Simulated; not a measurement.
# AsH4 (quartet): from Hartree-Fock to the top rungs, aug-cc-pVDZ, part 2 of 2

Gaussian basis; aug-cc-pVDZ, core rule «outside noble gas», up to 14 orbitals frozen. The steps go on from the part before.

## (8) CCSDT(Q) on UHF

The input, in.yaml:

```yaml
crystal:
  periodic: [false, false, false]
  atoms:
    - {symbol: As, position_ang: [0.000000, 0.000000, 0.000000]}
    - {symbol: H, position_ang: [0.270354, 0.980803, 1.322816]}
    - {symbol: H, position_ang: [-0.957546, -1.069929, 0.850450]}
    - {symbol: H, position_ang: [0.157024, 1.248386, -1.096259]}
    - {symbol: H, position_ang: [0.530168, -1.159260, -1.077008]}
basis:
  gaussian: {orbitals: aug-cc-pVDZ}
magnetization: {spin_polarized: true, initial_magnetization: 3}
correlation: {method: ccsdt_q, electrons: outside_noble_gas}
```

On the command line:

```bash
$ dft run in.yaml --threads 1 --pin off --events-out ev --progress --plain --max-ram 2393MiB
```

Log, cut to the lines that bear on the results:

```text
Functional definition: HF
  name "HF"
  cite "Fock, Z. Phys. 61, 126 (1930) doi:10.1007/BF01340294"
  parent pbe
[...]
1263 factors; integrals over basis functions are off by at most 2.3e-7 eV
[...]
mean field -60850.47835190 eV, -2236.2138334966 hartree, gradient 2.0e-6 eV, S^2 3.864274; 3 other end points of the search recorded, 0 dependent functions left out
determinant -60850.47835190 eV, -2236.2138334966 hartree, with singles and doubles -60855.03927919 eV, -2236.3814444830 hartree
determinant -60847.44536883 eV, -2236.1023734246 hartree, with singles and doubles -60852.18422246 eV, -2236.2765230836 hartree
14 core orbitals not correlated: weight in the atoms' cores, before any rotation towards them, 1.000 or more for the frozen orbitals, at most 0.000 for the correlated occupied ones
reference -60850.47835190 eV, -2236.2138334966 hartree; 6, 3 occupied and 52, 55 virtual orbitals, 1263 factors
second order -3.53310660 eV of doubles, -0.00000000 eV of singles
cycle   1  -4.14576895 eV  change   -6.1e-1 eV  update   8.8e-2
[...]
cycle  16  -4.77000182 eV  change   -9.4e-9 eV  update   4.3e-7
perturbative correction -0.00931125 eV, -0.0003421823 hartree
Total energy: -60855.25766497 eV, -2236.3894700127 hartree
```

Wall time 80 s (1 thread of Arm Neoverse V1, shared host); peak memory 0.72 GiB.

From the report: ⟨S²⟩ of the determinant 3.864 (pure quartet: 3.75); correlation -4.7793 eV; T1 0.032; largest double amplitude 0.08.

## (9) CASSCF and MRCISD+Q, 9 electrons in 8 orbitals

in.yaml: that of step 8 with these lines changed.

```diff
@@ -10,3 +10,3 @@
   gaussian: {orbitals: aug-cc-pVDZ}
-magnetization: {spin_polarized: true, initial_magnetization: 3}
-correlation: {method: ccsdt_q, electrons: outside_noble_gas}
+magnetization: {spin_polarized: false, initial_magnetization: 3}
+correlation: {method: fic_mrcisd_q, electrons: outside_noble_gas, active_space: {window: {electrons: 9, orbitals: 8}, shells: [{species: As, l: s, shell: 4}, {species: As, l: p, shell: 4}, {species: H, l: s, shell: 1}]}}
```

Launched as before.

Log, cut to the lines that bear on the results:

```text
Functional definition: HF
  name "HF"
  cite "Fock, Z. Phys. 61, 126 (1930) doi:10.1007/BF01340294"
  parent pbe
[...]
1263 factors; integrals over basis functions are off by at most 2.3e-7 eV
[...]
mean field -60849.83799957 eV, -2236.1903009828 hartree, gradient 2.2e-6 eV, S^2 3.750000; 7 other end points of the search recorded, 0 dependent functions left out
reference -60849.83799957 eV, -2236.1903009828 hartree; 20, 17 occupied and 52, 55 virtual orbitals, 1263 factors
state -60851.67233802 eV, -2236.2577116772 hartree
contracted CI cycle   1: correlation 0.00000000 eV, 0.0000000000 hartree, residual 1.37e1 eV
contracted CI cycle   2: correlation -3.19151433 eV, -0.1172859882 hartree, residual 2.61e0 eV
contracted CI cycle   3: correlation -3.31400907 eV, -0.1217875872 hartree, residual 5.28e-1 eV
contracted CI cycle   4: correlation -3.31935076 eV, -0.1219838906 hartree, residual 1.33e-1 eV
contracted CI cycle   5: correlation -3.31973213 eV, -0.1219979056 hartree, residual 3.86e-2 eV
contracted CI cycle   6: correlation -3.31976619 eV, -0.1219991571 hartree, residual 1.26e-2 eV
contracted CI cycle   7: correlation -3.31976960 eV, -0.1219992827 hartree, residual 3.81e-3 eV
contracted CI cycle   8: correlation -3.31976988 eV, -0.1219992928 hartree, residual 9.42e-4 eV
contracted CI cycle   9: correlation -3.31976989 eV, -0.1219992934 hartree, residual 2.21e-4 eV
state -60851.67233802 eV, -2236.2577116772 hartree; corrected -60855.23636614 eV, -2236.3886872951 hartree
Total energy: -60855.23636614 eV, -2236.3886872951 hartree
Checks for a lower state left out: starts, orbital_swaps
```

Wall time 12 s (1 thread of Arm Neoverse V1, shared host); peak memory 0.29 GiB.

From the report: 384 determinants; active occupations 1.99, 1.95, 1.95, 1.03, 1.00, 0.97, 0.06, 0.06.

## (10) CASSCF and MRCISD+Q(relaxed), 9 electrons in 8 orbitals

in.yaml: that of step 9 with these lines changed.

```diff
@@ -11,2 +11,2 @@
 magnetization: {spin_polarized: false, initial_magnetization: 3}
-correlation: {method: fic_mrcisd_q, electrons: outside_noble_gas, active_space: {window: {electrons: 9, orbitals: 8}, shells: [{species: As, l: s, shell: 4}, {species: As, l: p, shell: 4}, {species: H, l: s, shell: 1}]}}
+correlation: {method: fic_mrcisd_q_relaxed, electrons: outside_noble_gas, active_space: {window: {electrons: 9, orbitals: 8}, shells: [{species: As, l: s, shell: 4}, {species: As, l: p, shell: 4}, {species: H, l: s, shell: 1}]}}
```

The command is unchanged.

Log, cut to the lines that bear on the results:

```text
Functional definition: HF
  name "HF"
  cite "Fock, Z. Phys. 61, 126 (1930) doi:10.1007/BF01340294"
  parent pbe
[...]
1263 factors; integrals over basis functions are off by at most 2.3e-7 eV
[...]
mean field -60849.83799957 eV, -2236.1903009828 hartree, gradient 2.2e-6 eV, S^2 3.750000; 7 other end points of the search recorded, 0 dependent functions left out
reference -60849.83799957 eV, -2236.1903009828 hartree; 20, 17 occupied and 52, 55 virtual orbitals, 1263 factors
state -60851.67233802 eV, -2236.2577116772 hartree
contracted CI cycle   1: correlation 0.00000000 eV, 0.0000000000 hartree, residual 1.37e1 eV
contracted CI cycle   2: correlation -3.19151433 eV, -0.1172859882 hartree, residual 2.71e0 eV
contracted CI cycle   3: correlation -3.32028382 eV, -0.1220181797 hartree, residual 8.89e-1 eV
contracted CI cycle   4: correlation -3.33496827 eV, -0.1225578235 hartree, residual 3.25e-1 eV
contracted CI cycle   5: correlation -3.33716537 eV, -0.1226385654 hartree, residual 1.12e-1 eV
contracted CI cycle   6: correlation -3.33743381 eV, -0.1226484305 hartree, residual 3.99e-2 eV
contracted CI cycle   7: correlation -3.33746809 eV, -0.1226496902 hartree, residual 1.51e-2 eV
contracted CI cycle   8: correlation -3.33747289 eV, -0.1226498666 hartree, residual 5.22e-3 eV
contracted CI cycle   9: correlation -3.33747347 eV, -0.1226498877 hartree, residual 1.77e-3 eV
contracted CI cycle  10: correlation -3.33747353 eV, -0.1226498899 hartree, residual 5.48e-4 eV
state -60851.67233802 eV, -2236.2577116772 hartree; corrected -60855.25867068 eV, -2236.3895069717 hartree
Total energy: -60855.25867068 eV, -2236.3895069717 hartree
Checks for a lower state left out: starts, orbital_swaps
```

Run time: 12 s. Hardware: 1 thread of Arm Neoverse V1, shared host; peak memory 0.29 GiB.

From the report: 384 determinants; active occupations 1.99, 1.95, 1.95, 1.03, 1.00, 0.97, 0.06, 0.06.

## (11) CASSCF and NEVPT2, 9 electrons in 8 orbitals

in.yaml: that of step 10 with these lines changed.

```diff
@@ -11,2 +11,2 @@
 magnetization: {spin_polarized: false, initial_magnetization: 3}
-correlation: {method: fic_mrcisd_q_relaxed, electrons: outside_noble_gas, active_space: {window: {electrons: 9, orbitals: 8}, shells: [{species: As, l: s, shell: 4}, {species: As, l: p, shell: 4}, {species: H, l: s, shell: 1}]}}
+correlation: {method: sc_nevpt2, electrons: outside_noble_gas, active_space: {window: {electrons: 9, orbitals: 8}, shells: [{species: As, l: s, shell: 4}, {species: As, l: p, shell: 4}, {species: H, l: s, shell: 1}]}}
```

Launched as before.

Log, cut to the lines that bear on the results:

```text
Functional definition: HF
  name "HF"
  cite "Fock, Z. Phys. 61, 126 (1930) doi:10.1007/BF01340294"
  parent pbe
[...]
1263 factors; integrals over basis functions are off by at most 2.3e-7 eV
[...]
mean field -60849.83799957 eV, -2236.1903009828 hartree, gradient 2.2e-6 eV, S^2 3.750000; 7 other end points of the search recorded, 0 dependent functions left out
reference -60849.83799957 eV, -2236.1903009828 hartree; 20, 17 occupied and 52, 55 virtual orbitals, 1263 factors
state -60851.67233802 eV, -2236.2577116772 hartree
state -60851.67233802 eV, -2236.2577116772 hartree; corrected -60854.40506662 eV, -2236.3581376009 hartree
Total energy: -60854.40506662 eV, -2236.3581376009 hartree
Checks for a lower state left out: starts, orbital_swaps
```

Run time: 9.5 s. Hardware: 1 thread of Arm Neoverse V1, shared host.

From the report: 384 determinants; active occupations 1.99, 1.95, 1.95, 1.03, 1.00, 0.97, 0.06, 0.06.

## (12) How many determinants matter

Natural occupations of the CASSCF valence state about the gap (report; correlated orbitals 1 to 8): 1.994, 1.946, 1.946, 1.033, 0.995, 0.975, 0.056, 0.056. The count of effectively unpaired electrons, Σ n²(2 − n)², is 3.04; a single determinant of this spin has 3.

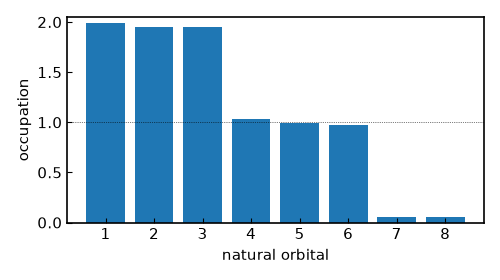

Natural occupations of the CASSCF valence state.

## (13) All levels against the top one

The yardstick is UCCSDT(Q), where the cluster series has nearly closed. Rows without a time are mean-field rows or come out of runs for another level: lower rungs of the coupled-cluster runs, CASSCF and MRCISD of the multireference runs, or the Hartree-Fock search.

Differences are taken before rounding.

```
                   method  energy from the lowest ROHF (meV)  from UCCSDT(Q) (meV)     time
                      ROHF                               0.0               +5419.7         
                      UHF                            -640.4               +4779.4         
                     RMP2                           -4363.5               +1056.2         
                     UMP2                           -4173.5               +1246.3         
                     CISD                           -4890.4                +529.3     19 s
                    RCCSD                           -5181.6                +238.2         
                    UCCSD                           -5194.2                +225.6         
                 RCCSD(T)                           -5369.6                 +50.1     17 s
                 UCCSD(T)                           -5367.7                 +52.1    5.5 s
                  BCCD(T)                           -5366.9                 +52.8     17 s
                   RCCSDT                           -5406.8                 +12.9         
                   UCCSDT                           -5410.4                  +9.3         
                RCCSDT(Q)                           -5416.7                  +3.1  1.7 min
                UCCSDT(Q)                           -5419.7                     0     80 s
           CASSCF valence                           -1834.4               +3585.3         
           NEVPT2 valence                           -4567.1                +852.6    9.5 s
           MRCISD valence                           -5154.2                +265.6         
         MRCISD+Q valence                           -5398.4                 +21.3     12 s
MRCISD+Q(relaxed) valence                           -5420.7                  -1.0     12 s
```

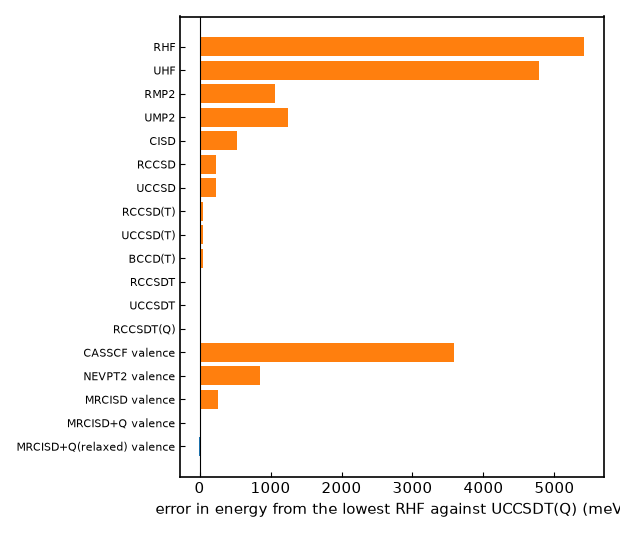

Deviations from UCCSDT(Q), method by method.

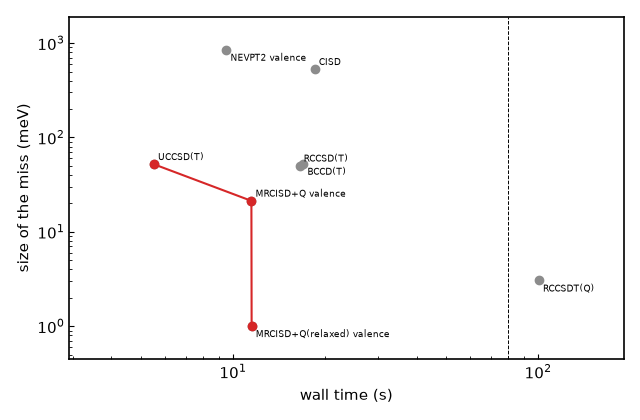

Miss against cost. Red marks the levels that no quicker level drawn beats (of those quicker than the yardstick), and the dashed line is the time of UCCSDT(Q). Times are from a shared host.

## (14) Outcome

What follows sums up all 2 parts.

| quantity | value |
| --- | --- |
| UCCSDT(Q) from the ROHF energy | -5.4197 eV |
| RMP2 from UCCSDT(Q) | +1056.2 meV |
| UMP2 from UCCSDT(Q) | +1246.3 meV |
| RCCSD from UCCSDT(Q) | +238.2 meV |
| RCCSD(T) from UCCSDT(Q) | +50.1 meV |
| UCCSD(T) from UCCSDT(Q) | +52.1 meV |
| RCCSDT(Q) from UCCSDT(Q) | +3.1 meV |
| NEVPT2 valence from UCCSDT(Q) | +852.6 meV |
| MRCISD+Q valence from UCCSDT(Q) | +21.3 meV |
| MRCISD+Q(relaxed) valence from UCCSDT(Q) | -1.0 meV |
| levels within 1 kcal/mol (43 meV) | RCCSDT, UCCSDT, RCCSDT(Q), MRCISD+Q valence, MRCISD+Q(relaxed) valence |
| T1 diagnostic | 0.030 |
| effectively unpaired electrons | 3.04 |

In words: RCCSD(T) lands +50.1 meV from the yardstick (0.9 % of the correlation energy). One determinant dominates. Of the multireference levels listed MRCISD+Q(relaxed) valence comes nearest in total energy (-1.0 meV), which doesn't show that its space is the better one. These misses are within one basis, not against nature; the frozen cores of restricted and unrestricted runs differ, which can shift their rows.

With open shells the CI space here admits some higher excitations, so it is larger than plain CISD.

For cost: MRCISD+Q(relaxed) valence gets within 1.0 meV in 12 s, where UCCSDT(Q) took 80 s; the quickest level in the cost chart, UCCSD(T), takes 5.5 s and misses by 52.1 meV.
